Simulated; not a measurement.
# BN: the cost of one run

Program: an electronic-structure code. Level of theory: DFT PBEsol, scalar-relativistic, plane waves, PAW. These are calculated values, not measurements.

4 further runs of the same task are left out: 1 that didn't finish, 3 set aside as unsound or not needed.

## 1. The structure to begin with

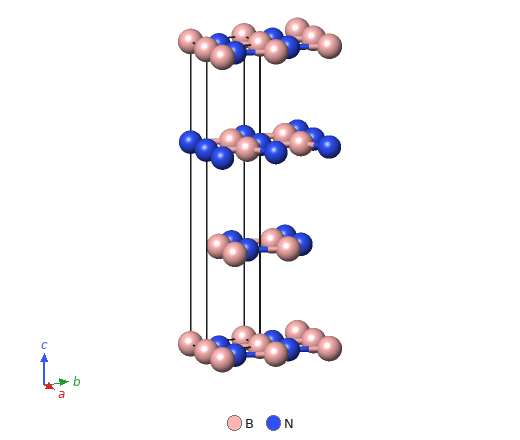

The starting structure, seen slightly off an axis (boron pink, nitrogen blue). 2×2×1 cells are drawn. Atoms on the faces are drawn again on the opposite ones. The cell drawn here is the conventional one.

Structure file:

```
B N
1.0
     1.25208    0.72289    3.49491
    -1.25208    0.72289    3.49491
     0.00000   -1.44578    3.49491
B N
1 1
Direct
  0.99962 0.99962 0.99962
  0.33281 0.33281 0.33281
```

It goes back to an entry of the Materials Project, which need not be the stable form.

This cell was relaxed beforehand with the same method: volume 9.49 Å³/atom, gap on the mesh 4.25 eV.

## 2. Relaxing at 40 GPa

At a set pressure the run lowers the enthalpy E + PV, so the energy alone may rise along the way.

input.yaml

```yaml
crystal:
  lattice:
    - [1.2520795493, 0.7228884649, 3.4949145911]
    - [-1.2520795493, 0.7228884649, 3.4949145911]
    - [0.0, -1.4457769297, 3.4949145911]
  atoms:
    - { symbol: B, position: [0.9996198858, 0.9996198858, 0.9996198858] }
    - { symbol: "N", position: [0.3328131142, 0.3328131142, 0.3328131142] }
basis:
  ecutwfc: 420
kpoints:
  mp_grid: { grid: [12, 12, 12] }
hamiltonian:
  xc: pbesol
scf:
  occupations: { method: fixed }
output:
  forces: true
  stress: true
  eigenvalues: true
relax:
  adjacent_minimum: "off"
  f_tol: 0.001
  max_steps: 60
  cell: { stress_tol: 0.02, p_target: 40.0 }
```

The run is started by

```
$ dft run input.yaml --threads 1 --pin off --max-ram 3072MiB --backend cpu --events-out ev --progress --plain --runs-dir out
```

**Question.** How long does this run take on 1 thread of Intel Xeon 6975P-C (Granite Rapids), shared host, and how much memory does it need?

About 32 s, with a peak of 0.39 GiB.
